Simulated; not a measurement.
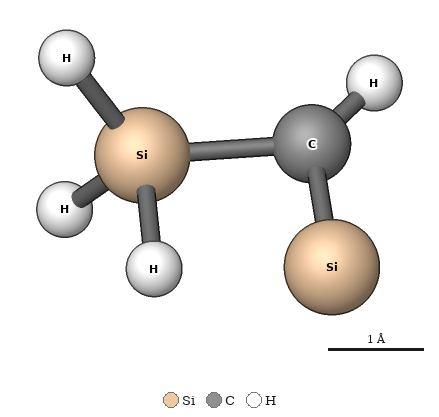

The input geometry (ball-and-stick view, seen at a tilt). Bond lengths as drawn: C–H 1.08 Å, C–Si 1.74 to 1.79 Å and H–Si 1.49 to 1.59 Å.

**Run report: CH₄Si₂, single-point calculation**

- system: CH₄Si₂
- method: RHF-CCSD(T), frozen core/def2-TZVPP

The geometry comes from this level: PBE0-D4/def2-TZVP.

The input
```yaml
crystal:
  periodic: [false, false, false]
  atoms:
    - {symbol: Si, position_ang: [-0.635697, 0.445355, -1.672539]}
    - {symbol: C, position_ang: [-0.865499, -0.621068, -0.322260]}
    - {symbol: Si, position_ang: [0.503119, 0.126297, 0.558558]}
    - {symbol: H, position_ang: [-1.550245, -1.420426, -0.085539]}
    - {symbol: H, position_ang: [0.768134, 1.132760, -0.642966]}
    - {symbol: H, position_ang: [0.277565, 1.016268, 1.727583]}
    - {symbol: H, position_ang: [1.798454, -0.584202, 0.722390]}
basis:
  gaussian: {orbitals: def2-TZVPP}
correlation: {method: ccsd_t}
```

Run on 2 threads of Arm Neoverse V1, 95 GiB of memory available, shared host.

Run as:
```bash
dft run in.yaml --threads 2 --pin off --events-out ev --progress --plain --max-ram 4352MiB
```

Log
```
Functional definition: HF
  name "HF"
  cite "Fock, Z. Phys. 61, 126 (1930) doi:10.1007/BF01340294"
  parent pbe
  exchange = exact_x
  correlation = 0
987 factors; integrals over basis functions are off by at most 9.4e-4 eV
mean field evaluation 1: about -16812.9799 eV, gradient 3.6e1 eV
mean field evaluation 2: about -16813.1985 eV, gradient 3.6e1 eV
mean field evaluation 4: about -16816.8639 eV, gradient 3.6e0 eV
mean field evaluation 8: about -16816.9494 eV, gradient 2.9e-1 eV
mean field evaluation 16: about -16816.9506 eV, gradient 1.8e-6 eV
mean field -16816.95056136 eV, -618.0115341914 hartree, gradient 1.8e-6 eV, S^2 0.000000; 0 other end points of the search recorded, 0 dependent functions left out
11 core orbitals not correlated: weight in the atoms' cores, before any rotation towards them, 1.000 or more for the frozen orbitals, at most 0.000 for the correlated occupied ones
reference -16816.95056136 eV, -618.0115341914 hartree; 8, 8 occupied and 152, 152 virtual orbitals, 987 factors
second order -10.81201488 eV of doubles, -0.00000000 eV of singles
cycle   1  -11.36566183 eV  change   -5.5e-1 eV  update   9.3e-2
cycle   2  -11.75888200 eV  change   -3.9e-1 eV  update   3.1e-2
cycle   3  -11.82865427 eV  change   -7.0e-2 eV  update   1.5e-2
cycle   4  -11.82197395 eV  change    6.7e-3 eV  update   4.4e-3
cycle   5  -11.82213124 eV  change   -1.6e-4 eV  update   2.1e-3
cycle   6  -11.82190139 eV  change    2.3e-4 eV  update   7.9e-4
cycle   7  -11.82190678 eV  change   -5.4e-6 eV  update   2.9e-4
cycle   8  -11.82199475 eV  change   -8.8e-5 eV  update   1.0e-4
cycle   9  -11.82197587 eV  change    1.9e-5 eV  update   3.4e-5
cycle  10  -11.82195663 eV  change    1.9e-5 eV  update   1.5e-5
```

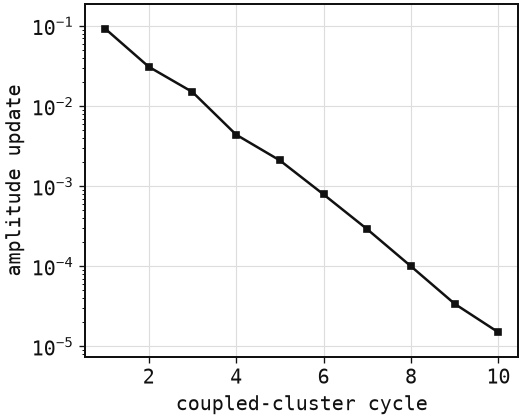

Convergence of the coupled-cluster equations: amplitude update against the coupled-cluster cycle. The residual falls at every step.

```
perturbative correction -0.60029868 eV, -0.0220605697 hartree
Total energy: -16829.37281667 eV, -618.4680436541 hartree
```

Summary

| quantity | value |
| --- | --- |
| outcome | converged |
| total energy | −16829.3728 eV |
| mean-field energy | −16816.9506 eV |
| CCSD correlation | −11.8220 eV |
| (T) correction | −0.6003 eV |
| T1 diagnostic | 0.016 |
| SCF solution under orbital rotations | stable |
| wall time | 21 s (CPU time 40 s) |
| peak memory | 1.3 GiB |
